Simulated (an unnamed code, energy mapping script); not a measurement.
# FeI2: energy mapping under PBE+U (4.5 eV), part 2 of 3

How strongly do the moments of FeI2 couple under PBE+U (4.5 eV)? The plan is to run several orders and fit a Heisenberg model.

PBE with U = 4.5 eV on Fe d, ortho-atomic projectors; plane waves, U on orthogonalised atomic orbitals unless named otherwise, collinear spin, no spin–orbit coupling.

So far. Step 4 (Parallel start in cell A (6 atoms)): The run ends ferromagnetic.

The database entry behind the starting cell has ideal inner coordinates that were not refined, so it need not match the best structure at ambient conditions.

### 5. Run 2 (compensated +−; cell A, 6 atoms)

This order reverses 4 of the 6 neighbours at 4.04 Å, 2 of the 2 neighbours at 6.75 Å and 4 of the 6 neighbours at 7.00 Å, counted for an average magnetic atom.

input.yaml

```yaml
crystal:
  lattice:
    - [-4.04, 0.0, 0.0]
    - [0.0, 6.997485262, 0.0]
    - [2.02, -3.498742631, -6.75]
  atoms:
    - { symbol: Fe, position: [0.0, 0.0, 0.0], spin: 4.0 }
    - { symbol: Fe, position: [0.5, 0.5, 0.0], spin: -4.0 }
    - { symbol: I, position: [0.875, 0.208333334, 0.75] }
    - { symbol: I, position: [0.375, 0.708333333, 0.75] }
    - { symbol: I, position: [0.125, 0.791666666, 0.25] }
    - { symbol: I, position: [0.625, 0.291666667, 0.25] }
magnetization:
  spin_polarized: true
kpoints:
  mp_grid: { grid: [7, 4, 7] }
hamiltonian:
  xc: pbe
  hubbard:
    sites:
      - { species: Fe, l: d, u_eff: 4.5 }
      - { site: 0, l: d, u_eff: 4.5, starting_ns: [{ spin: up, occupation_matrix: fe1_major }, { spin: down, occupation_matrix: fe1_minor }] }
      - { site: 1, l: d, u_eff: 4.5, starting_ns: [{ spin: up, occupation_matrix: fe1_minor }, { spin: down, occupation_matrix: fe1_major }] }
    projectors: ortho-atomic
    occupation_matrices:
      fe1_major:
        matrix:
          - [0.999, 0.0, 0.0, 0.0, 0.0]
          - [0.0, 0.998, 0.0, 0.0, 0.0]
          - [0.0, 0.0, 0.998, 0.0, 0.0]
          - [0.0, 0.0, 0.0, 0.998, 0.0]
          - [0.0, 0.0, 0.0, 0.0, 0.998]
      fe1_minor:
        matrix:
          - [0.023, -0.007, -0.004, -0.002, -0.004]
          - [-0.007, 0.188, -0.132, 0.181, -0.06]
          - [-0.004, -0.132, 0.341, -0.269, 0.181]
          - [-0.002, 0.181, -0.269, 0.569, -0.304]
          - [-0.004, -0.06, 0.181, -0.304, 0.219]
scf:
  occupations: { method: fermi_dirac, width: 0.05 }
output:
  eigenvalues: true
  write_density: true
  write_potential: true
  elf: true
  volumetric_format: npy
```

The run is started by

```
$ dft run input.yaml --threads 4 --pin off --max-ram 8192MiB --backend cpu --events-out ev --progress --plain --runs-dir out
```

Numbers of over 12 decimals in the logs are rounded to 6 here.

Log:

```text
[...]
Crystal: 6 atoms, lattice volume = 190.821 Å³
Basis set: ecut = 420 eV, 3759 PW (Γ)
Bands: 65, of which v1, the nominal top of the filled ones, is band 50 counted from 1 (49 counted from 0)
Symmetry: 2 space group operations
k-points: 99 of 196
[...]
Starting moments: Σ|m| = 8 μB on 2 of 6 sites
[...]
WARN: the translation (0.5, 0.5, 0) carries every atom to within crystal.symmetry.tolerance of an atom of its element with the starting moment reversed, but both spin channels are solved: site 2 translated lies 1.00e-9 (fractional; 7.00e-9 Å) from site 3 (counted from 0 in this solve's list of atoms, which can differ from the deck's where the deck declares a space group, asks for a supercell or sets defects), and one [...]
SCF iter   1: F=—  HF=-39015.153118 eV  |F-HF|=—  |Δ(HF+E_count)|=         —  Δρ=1.16e-1 (↑1.16e-1 ↓1.16e-1)  dr2=9.51e1  dr2_m=8.92e0  M=0.000 μB ∫|m|=4.255 μB  β_m=0.30  ethr=3.10e-3  ⟨swp⟩=6.9  Hψ=51155  notcnv=0  defer=321
[...]
SCF iter  35: F=—  HF=-39011.024640 eV  |F-HF|=—  |Δ(HF+E_count)|=   1.22e-5  Δρ=2.67e-5 (↑2.67e-5 ↓2.67e-5)  dr2=6.26e-7  dr2_m=6.22e-7  M=0.000 μB ∫|m|=7.744 μB  ethr=4.14e-11  ⟨swp⟩=5.1  Hψ=61806  notcnv=0
[...]
iteration 35: the SCF's residuals had fallen too slowly under its mixing. It goes on by minimising its free energy, and can end on another state than longer mixing would; under `scf.algorithm: density_mixing` no SCF does so, but by `scf.convergence.dm_fallback`
SCF iter  36: F=—  HF=-39011.024649 eV  |F-HF|=—  |Δ(HF+E_count)|=   9.07e-6  Δρ=1.03e-5 (↑1.03e-5 ↓1.03e-5)  dr2=2.24e-7  dr2_m=8.33e-8  M=-0.000 μB ∫|m|=7.744 μB  ethr=4.14e-11  ⟨swp⟩=4.6  Hψ=84427  notcnv=0
[...]
SCF iter  40: F=-39011.024691 eV  HF=-39011.024691 eV  |F-HF|=6.08e-9  |Δ(HF+E_count)|=  1.46e-11  Δρ=1.37e-6 (↑1.37e-6 ↓1.31e-6)  dr2=5.91e-9  dr2_m=6.07e-10  M=0.000 μB ∫|m|=7.739 μB  ethr=5.89e-12  ⟨swp⟩=1.4  Hψ=47898  notcnv=0
SCF 1 converged in 40 iterations: F = -39011.024691 eV  dr2 = 5.91e-9
[...]
WARN: this state was not checked for a lower one beside it: the run's test of it (scf.lower_state_search) could not run behind this SCF: the input's occupations specify this state, and scf.lower_state_search is neither standard nor full (specified_state)
SCF converged after 40 iterations
Stability not told: the SCF's own minimisation came to no verdict on its close; the lowest value that the minimisation read is 8.4e-3 (residual 5.5e-4): no lower mode is shown, and none is ruled out
Magnetization: 0.0000 μB (50.0000 up, 50.0000 down)
Absolute magnetization: 7.7383 μB (∫|ρ↑−ρ↓|, with the PAW one-centre terms)
[...]
Per-site moments (μB) at R_I (Å): [(3.652772, 1.187555), (-3.652769, 1.187555), (-0.018801, 1.187555), (0.018800, 1.187555), (-0.018801, 1.187555), (0.018800, 1.187555)]
Free energy (F): -39011.024691 eV
[...]
Internal energy: -39011.024691 eV  (E = F + TS)
E sigma→0 (E₀):  -39011.024691 eV
Fermi energy:    7.924070 eV
[...]
--- Specified on-site occupations, and those of the state reported ---
  electrons in the specified blocks: 12.6620 specified, 12.6674 found
[...]
--- Band table (eV; the first three rows and the last of 198) ---
  k-point 0 ↑: bands = [... 46 lower, 6.6298, 6.6433, 6.6647, 6.6693, 9.1529, 9.2952, 9.4617, 9.9894, ... 11 higher]
  k-point 1 ↑: bands = [... 46 lower, 6.5801, 6.6106, 6.7045, 6.7188, 9.1687, 9.2884, 9.4769, 9.9881, ... 11 higher]
  k-point 2 ↑: bands = [... 46 lower, 6.5218, 6.5633, 6.7188, 6.8024, 9.1926, 9.2809, 9.4745, 10.0912, ... 11 higher]
  k-point 98 ↓: bands = [... 46 lower, 5.6596, 5.7127, 6.2099, 6.5547, 9.0624, 9.3862, 9.5429, 10.0848, ... 11 higher]
Occupation matrices written to <dir>
```

Wall time 6.5 min (4 threads of Arm Neoverse V2, shared host); peak memory 5.6 GiB.

Spin moment in the sphere by atom:

```
atom  spin moment in the sphere (μB)
 Fe1                            3.65
 Fe2                           -3.65
  I3                           -0.02
  I4                            0.02
  I5                           -0.02
  I6                            0.02
```

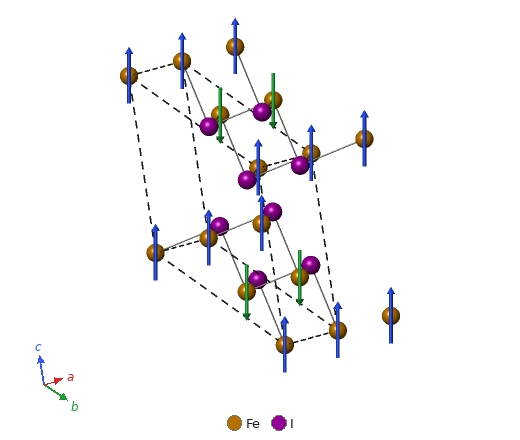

Spin moment in the sphere as arrows, the longest 3.65 μB. Up and down stand for the sign. Arrows give size and sign along the axis of quantisation, drawn up and down the page. The two directions have two colours. Bonds to atoms that aren't drawn are left out. 2×1×1 cells are drawn. Some periodic images of atoms are drawn too.

The run ends antiferromagnetic, 1.56 meV a magnetic atom below the parallel order of its cell.

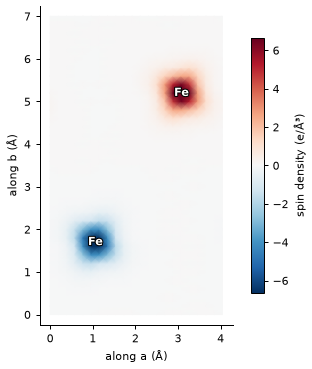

Spin density in the ab plane at fractional z = 0.000, with atoms of Fe within 0.2 Å of it. The map starts off the cell's origin, so that atoms lie inside it.

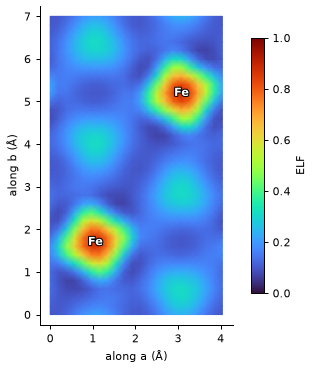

ELF in the ab plane at fractional z = 0.000, with atoms of Fe within 0.2 Å of it. It is the smooth field of the valence electrons, not physical close to the nuclei. The map starts off the cell's origin, so that atoms lie inside it.

### 6. Order 3: parallel, cell B of 6 atoms

The parallel order again, as the reference for this cell.

This run holds the same structure in another cell (b 6.997 → 4.040 Å, c 7.867 → 13.500 Å, α 116.4 → 90.0°, β 104.9 → 90.0°, γ 90.0 → 120.0°).

input.yaml

```yaml
crystal:
  lattice:
    - [4.04, 0.0, 0.0]
    - [-2.02, 3.498742631, 0.0]
    - [0.0, 0.0, 13.5]
  atoms:
    - { symbol: Fe, position: [0.0, 0.0, 0.0], spin: 4.0 }
    - { symbol: Fe, position: [0.0, 0.0, 0.5], spin: 4.0 }
    - { symbol: I, position: [0.333333333, 0.666666667, 0.125] }
    - { symbol: I, position: [0.333333333, 0.666666667, 0.625] }
    - { symbol: I, position: [0.666666667, 0.333333333, 0.375] }
    - { symbol: I, position: [0.666666667, 0.333333333, 0.875] }
magnetization:
  spin_polarized: true
kpoints:
  mp_grid: { grid: [7, 7, 2] }
hamiltonian:
  xc: pbe
  hubbard:
    sites:
      - { species: Fe, l: d, u_eff: 4.5 }
      - { site: 0, l: d, u_eff: 4.5, starting_ns: [{ spin: up, occupation_matrix: fe1_major }, { spin: down, occupation_matrix: fe1_minor }] }
      - { site: 1, l: d, u_eff: 4.5, starting_ns: [{ spin: up, occupation_matrix: fe1_major }, { spin: down, occupation_matrix: fe1_minor }] }
    projectors: ortho-atomic
    occupation_matrices:
      fe1_major:
        matrix:
          - [0.999, 0.0, 0.0, 0.0, 0.0]
          - [0.0, 0.998, 0.0, 0.0, 0.0]
          - [0.0, 0.0, 0.998, 0.0, 0.0]
          - [0.0, 0.0, 0.0, 0.998, 0.0]
          - [0.0, 0.0, 0.0, 0.0, 0.998]
      fe1_minor:
        matrix:
          - [0.023, -0.007, -0.004, -0.002, -0.004]
          - [-0.007, 0.188, -0.132, 0.181, -0.06]
          - [-0.004, -0.132, 0.341, -0.269, 0.181]
          - [-0.002, 0.181, -0.269, 0.569, -0.304]
          - [-0.004, -0.06, 0.181, -0.304, 0.219]
scf:
  occupations: { method: fermi_dirac, width: 0.05 }
output:
  eigenvalues: true
```

Log:

```text
[...]
Crystal: 6 atoms, lattice volume = 190.821 Å³
Basis set: ecut = 420 eV, 3765 PW (Γ)
Bands: 65, of which v1, the nominal top of the filled ones, is band 50 counted from 1 (49 counted from 0)
Symmetry: 4 space group operations
k-points: 50 of 98
[...]
Starting moments: Σ|m| = 8 μB on 2 of 6 sites
[...]
k-point 0 ↑: bands = [... 46 lower, 6.4730, 6.5263, 6.5796, 6.6214, 6.8287, 6.8770, 6.9952, 7.0459, ... 11 higher]
  k-point 1 ↑: bands = [... 46 lower, 6.4944, 6.4944, 6.5311, 6.5311, 6.9258, 6.9258, 6.9751, 6.9751, ... 11 higher]
  k-point 2 ↑: bands = [... 46 lower, 5.8684, 6.0688, 6.2176, 6.2183, 6.2814, 6.6650, 6.8606, 6.9398, ... 11 higher]
  k-point 49 ↓: bands = [... 46 lower, 8.9826, 9.0127, 9.2041, 9.2538, 9.6149, 9.6594, 10.2330, 10.4899, ... 11 higher]
Occupation matrices written to <dir>
[key lines of the parts left out:]
SCF converged after 11 iterations
Magnetization: 8.0000 μB (54.0000 up, 46.0000 down)
Free energy (F): -39011.020918 eV
Fermi energy:    7.886858 eV
```

Elapsed: 17 s, on 4 threads; peak memory 1.3 GiB; 68 s of CPU time.

The run ends ferromagnetic. For each magnetic atom its energy differs from the parallel run of the first cell by 0.33 meV, an error that one common reference would have brought in.

### 7. Run 4 (compensated +−; cell B, 6 atoms)

This order reverses 0 of the 6 neighbours at 4.04 Å, 2 of the 2 neighbours at 6.75 Å and 0 of the 6 neighbours at 7.00 Å, counted for an average magnetic atom.

Changes to input.yaml since step 6:

```diff
@@ -7,3 +7,3 @@
     - { symbol: Fe, position: [0.0, 0.0, 0.0], spin: 4.0 }
-    - { symbol: Fe, position: [0.0, 0.0, 0.5], spin: 4.0 }
+    - { symbol: Fe, position: [0.0, 0.0, 0.5], spin: -4.0 }
     - { symbol: I, position: [0.333333333, 0.666666667, 0.125] }
@@ -22,3 +22,3 @@
       - { site: 0, l: d, u_eff: 4.5, starting_ns: [{ spin: up, occupation_matrix: fe1_major }, { spin: down, occupation_matrix: fe1_minor }] }
-      - { site: 1, l: d, u_eff: 4.5, starting_ns: [{ spin: up, occupation_matrix: fe1_major }, { spin: down, occupation_matrix: fe1_minor }] }
+      - { site: 1, l: d, u_eff: 4.5, starting_ns: [{ spin: up, occupation_matrix: fe1_minor }, { spin: down, occupation_matrix: fe1_major }] }
     projectors: ortho-atomic
```

Log:

```text
[...]
Crystal: 6 atoms, lattice volume = 190.821 Å³
Basis set: ecut = 420 eV, 3765 PW (Γ)
Bands: 65, of which v1, the nominal top of the filled ones, is band 50 counted from 1 (49 counted from 0)
Symmetry: 2 space group operations
k-points: 50 of 98
[...]
Starting moments: Σ|m| = 8 μB on 2 of 6 sites
[...]
k-point 0 ↑: bands = [... 46 lower, 6.6421, 6.6824, 6.9151, 6.9658, 8.9346, 9.3436, 9.3843, 10.4045, ... 11 higher]
  k-point 1 ↑: bands = [... 46 lower, 6.5860, 6.6245, 6.9309, 6.9804, 8.9358, 9.3485, 9.3833, 10.4941, ... 11 higher]
  k-point 2 ↑: bands = [... 46 lower, 6.2741, 6.4052, 6.5988, 6.9087, 9.0737, 9.2420, 9.4162, 10.4123, ... 11 higher]
  k-point 49 ↓: bands = [... 46 lower, 5.6139, 5.6359, 6.2648, 6.4358, 9.0037, 9.2269, 9.6405, 10.3292, ... 11 higher]
Occupation matrices written to <dir>
[key lines of the parts left out:]
SCF converged after 12 iterations
Magnetization: 0.0000 μB (50.0000 up, 50.0000 down)
Free energy (F): -39011.026563 eV
Fermi energy:    7.872598 eV
```

Wall time 9.4 s (4 threads); peak memory 1.2 GiB.

The run ends antiferromagnetic, 2.82 meV a magnetic atom below the parallel order of its cell.

### 8. Run 5 (parallel; cell C, 9 atoms)

The parallel order again, as the reference for this cell.

input.yaml

```yaml
crystal:
  lattice:
    - [-4.04, 0.0, 0.0]
    - [0.0, 0.0, -6.75]
    - [2.02, -10.496227893, 0.0]
  atoms:
    - { symbol: Fe, position: [0.333333333, 0.0, 0.666666667], spin: 4.0 }
    - { symbol: Fe, position: [0.666666667, 0.0, 0.333333333], spin: 4.0 }
    - { symbol: Fe, position: [0.0, 0.0, 0.0], spin: 4.0 }
    - { symbol: I, position: [0.222222223, 0.75, 0.444444444] }
    - { symbol: I, position: [0.555555556, 0.75, 0.111111111] }
    - { symbol: I, position: [0.888888889, 0.75, 0.777777778] }
    - { symbol: I, position: [0.777777777, 0.25, 0.555555556] }
    - { symbol: I, position: [0.111111111, 0.25, 0.222222222] }
    - { symbol: I, position: [0.444444444, 0.25, 0.888888889] }
magnetization:
  spin_polarized: true
kpoints:
  mp_grid: { grid: [7, 4, 7] }
hamiltonian:
  xc: pbe
  hubbard:
    sites:
      - { species: Fe, l: d, u_eff: 4.5 }
      - { site: 0, l: d, u_eff: 4.5, starting_ns: [{ spin: up, occupation_matrix: fe1_major }, { spin: down, occupation_matrix: fe1_minor }] }
      - { site: 1, l: d, u_eff: 4.5, starting_ns: [{ spin: up, occupation_matrix: fe1_major }, { spin: down, occupation_matrix: fe1_minor }] }
      - { site: 2, l: d, u_eff: 4.5, starting_ns: [{ spin: up, occupation_matrix: fe1_major }, { spin: down, occupation_matrix: fe1_minor }] }
    projectors: ortho-atomic
    occupation_matrices:
      fe1_major:
        matrix:
          - [0.999, 0.0, 0.0, 0.0, 0.0]
          - [0.0, 0.998, 0.0, 0.0, 0.0]
          - [0.0, 0.0, 0.998, 0.0, 0.0]
          - [0.0, 0.0, 0.0, 0.998, 0.0]
          - [0.0, 0.0, 0.0, 0.0, 0.998]
      fe1_minor:
        matrix:
          - [0.023, -0.007, -0.004, -0.002, -0.004]
          - [-0.007, 0.188, -0.132, 0.181, -0.06]
          - [-0.004, -0.132, 0.341, -0.269, 0.181]
          - [-0.002, 0.181, -0.269, 0.569, -0.304]
          - [-0.004, -0.06, 0.181, -0.304, 0.219]
scf:
  occupations: { method: fermi_dirac, width: 0.05 }
output:
  eigenvalues: true
```

Log:

```text
[...]
Crystal: 9 atoms, lattice volume = 286.232 Å³
Basis set: ecut = 420 eV, 5623 PW (Γ)
Bands: 98, of which v1, the nominal top of the filled ones, is band 75 counted from 1 (74 counted from 0)
Symmetry: 6 space group operations
k-points: 99 of 196
[...]
Starting moments: Σ|m| = 12 μB on 3 of 9 sites
[...]
k-point 0 ↑: bands = [... 71 lower, 5.4568, 6.4216, 6.4216, 6.5261, 6.5794, 6.6213, 6.8286, 6.8358, ... 19 higher]
  k-point 1 ↑: bands = [... 71 lower, 5.6237, 6.2796, 6.4064, 6.5036, 6.5331, 6.5574, 6.7962, 6.8045, ... 19 higher]
  k-point 2 ↑: bands = [... 71 lower, 5.8133, 6.0155, 6.1368, 6.3620, 6.4191, 6.6048, 6.7049, 6.7815, ... 19 higher]
  k-point 98 ↓: bands = [... 71 lower, 9.2242, 9.2363, 9.2740, 9.4437, 9.5737, 9.6250, 9.6527, 10.1599, ... 19 higher]
Occupation matrices written to <dir>
[key lines of the parts left out:]
SCF converged after 12 iterations
Magnetization: 12.0000 μB (81.0000 up, 69.0000 down)
Free energy (F): -58516.532436 eV
Fermi energy:    7.886538 eV
```

Elapsed: 94 s, on 4 threads; peak memory 4 GiB.

The run ends ferromagnetic. For each magnetic atom its energy differs from the parallel run of the first cell by -0.02 meV, an error that one common reference would have brought in.

### 9. Run 6 (uncompensated ++−; cell C, 9 atoms)

This order reverses 2.67 of the 6 neighbours at 4.04 Å, 0 of the 2 neighbours at 6.75 Å and 4 of the 6 neighbours at 7.00 Å, counted for an average magnetic atom.

Changes to input.yaml since step 8:

```diff
@@ -8,3 +8,3 @@
     - { symbol: Fe, position: [0.666666667, 0.0, 0.333333333], spin: 4.0 }
-    - { symbol: Fe, position: [0.0, 0.0, 0.0], spin: 4.0 }
+    - { symbol: Fe, position: [0.0, 0.0, 0.0], spin: -4.0 }
     - { symbol: I, position: [0.222222223, 0.75, 0.444444444] }
@@ -26,3 +26,3 @@
       - { site: 1, l: d, u_eff: 4.5, starting_ns: [{ spin: up, occupation_matrix: fe1_major }, { spin: down, occupation_matrix: fe1_minor }] }
-      - { site: 2, l: d, u_eff: 4.5, starting_ns: [{ spin: up, occupation_matrix: fe1_major }, { spin: down, occupation_matrix: fe1_minor }] }
+      - { site: 2, l: d, u_eff: 4.5, starting_ns: [{ spin: up, occupation_matrix: fe1_minor }, { spin: down, occupation_matrix: fe1_major }] }
     projectors: ortho-atomic
```

Log:

```text
[...]
Crystal: 9 atoms, lattice volume = 286.232 Å³
Basis set: ecut = 420 eV, 5623 PW (Γ)
Bands: 98, of which v1, the nominal top of the filled ones, is band 75 counted from 1 (74 counted from 0)
Symmetry: 2 space group operations
k-points: 99 of 196
[...]
Starting moments: Σ|m| = 12 μB on 3 of 9 sites
[...]
k-point 0 ↑: bands = [... 71 lower, 6.5616, 6.6118, 6.6522, 6.7358, 6.8269, 6.8484, 9.1987, 9.2997, ... 19 higher]
  k-point 1 ↑: bands = [... 71 lower, 6.4646, 6.5390, 6.5896, 6.7244, 6.8294, 6.8819, 9.1958, 9.2959, ... 19 higher]
  k-point 2 ↑: bands = [... 71 lower, 6.3755, 6.4352, 6.5005, 6.6919, 6.8338, 6.9286, 9.1834, 9.2893, ... 19 higher]
  k-point 98 ↓: bands = [... 71 lower, 6.2515, 6.3768, 9.0034, 9.2154, 9.2571, 9.3728, 9.5333, 9.6339, ... 19 higher]
Occupation matrices written to <dir>
[key lines of the parts left out:]
SCF converged after 35 iterations
Magnetization: 4.0000 μB (77.0000 up, 73.0000 down)
Free energy (F): -58516.541556 eV
Fermi energy:    7.913814 eV
```

Wall time 5.6 min (4 threads); peak memory 4 GiB.

The run ends ferrimagnetic, 3.04 meV a magnetic atom below the parallel order of its cell.

### 10. Run 7 (parallel; cell D, 6 atoms)

A new cell needs its own zero of energy.

input.yaml

```yaml
crystal:
  lattice:
    - [-4.04, 0.0, 0.0]
    - [0.0, 0.0, -6.75]
    - [0.0, -6.997485262, 0.0]
  atoms:
    - { symbol: Fe, position: [0.5, 0.0, 0.5], spin: 4.0 }
    - { symbol: Fe, position: [0.0, 0.0, 0.0], spin: 4.0 }
    - { symbol: I, position: [0.500000001, 0.75, 0.166666666] }
    - { symbol: I, position: [0.0, 0.75, 0.666666666] }
    - { symbol: I, position: [0.0, 0.25, 0.333333334] }
    - { symbol: I, position: [0.499999999, 0.25, 0.833333334] }
magnetization:
  spin_polarized: true
kpoints:
  mp_grid: { grid: [6, 4, 4] }
hamiltonian:
  xc: pbe
  hubbard:
    sites:
      - { species: Fe, l: d, u_eff: 4.5 }
      - { site: 0, l: d, u_eff: 4.5, starting_ns: [{ spin: up, occupation_matrix: fe1_major }, { spin: down, occupation_matrix: fe1_minor }] }
      - { site: 1, l: d, u_eff: 4.5, starting_ns: [{ spin: up, occupation_matrix: fe1_major }, { spin: down, occupation_matrix: fe1_minor }] }
    projectors: ortho-atomic
    occupation_matrices:
      fe1_major:
        matrix:
          - [0.999, 0.0, 0.0, 0.0, 0.0]
          - [0.0, 0.998, 0.0, 0.0, 0.0]
          - [0.0, 0.0, 0.998, 0.0, 0.0]
          - [0.0, 0.0, 0.0, 0.998, 0.0]
          - [0.0, 0.0, 0.0, 0.0, 0.998]
      fe1_minor:
        matrix:
          - [0.023, -0.007, -0.004, -0.002, -0.004]
          - [-0.007, 0.188, -0.132, 0.181, -0.06]
          - [-0.004, -0.132, 0.341, -0.269, 0.181]
          - [-0.002, 0.181, -0.269, 0.569, -0.304]
          - [-0.004, -0.06, 0.181, -0.304, 0.219]
scf:
  occupations: { method: fermi_dirac, width: 0.05 }
output:
  eigenvalues: true
```

Log:

```text
[...]
Crystal: 6 atoms, lattice volume = 190.821 Å³
Basis set: ecut = 420 eV, 3761 PW (Γ)
Bands: 65, of which v1, the nominal top of the filled ones, is band 50 counted from 1 (49 counted from 0)
Symmetry: 4 space group operations
k-points: 52 of 96
[...]
Starting moments: Σ|m| = 8 μB on 2 of 6 sites
[...]
k-point 0 ↑: bands = [... 46 lower, 5.1718, 6.0296, 6.5262, 6.5796, 6.6214, 6.7680, 6.8287, 6.8770, ... 11 higher]
  k-point 1 ↑: bands = [... 46 lower, 5.3368, 5.7199, 6.1974, 6.2937, 6.2983, 6.6749, 6.8082, 6.9378, ... 11 higher]
  k-point 2 ↑: bands = [... 46 lower, 5.1595, 5.1595, 5.7645, 5.7645, 6.5905, 6.5905, 6.8971, 6.8971, ... 11 higher]
  k-point 51 ↓: bands = [... 46 lower, 8.7830, 9.2133, 9.2821, 9.4172, 9.5987, 9.6239, 10.2803, 10.5150, ... 11 higher]
Occupation matrices written to <dir>
[key lines of the parts left out:]
SCF converged after 13 iterations
Magnetization: 8.0000 μB (54.0000 up, 46.0000 down)
Free energy (F): -39011.020811 eV
Fermi energy:    7.888273 eV
```

The job ended after 30 s (4 threads; peak memory 1.3 GiB).

The run ends ferromagnetic. For each magnetic atom its energy differs from the parallel run of the first cell by 0.38 meV, an error that one common reference would have brought in.

(Part 2 of 3 ends here.)

[Logs and program files are shortened in this print: banners, set-up blocks, solver, clock and traceback lines can be left out without a mark of their own.]

[Logs are printed without paths, hosts, clocks, repeated set-up lines and the standing remarks that a program may print on its own settings, such as how far it seeks lower states.]

[Hosts, paths, dates, database ids (printed as entryN), source tags and the programs' standing remarks are cut or masked in the printed files.]

[Where a cell is said to come from a database of computed structures, the database is the Materials Project.]
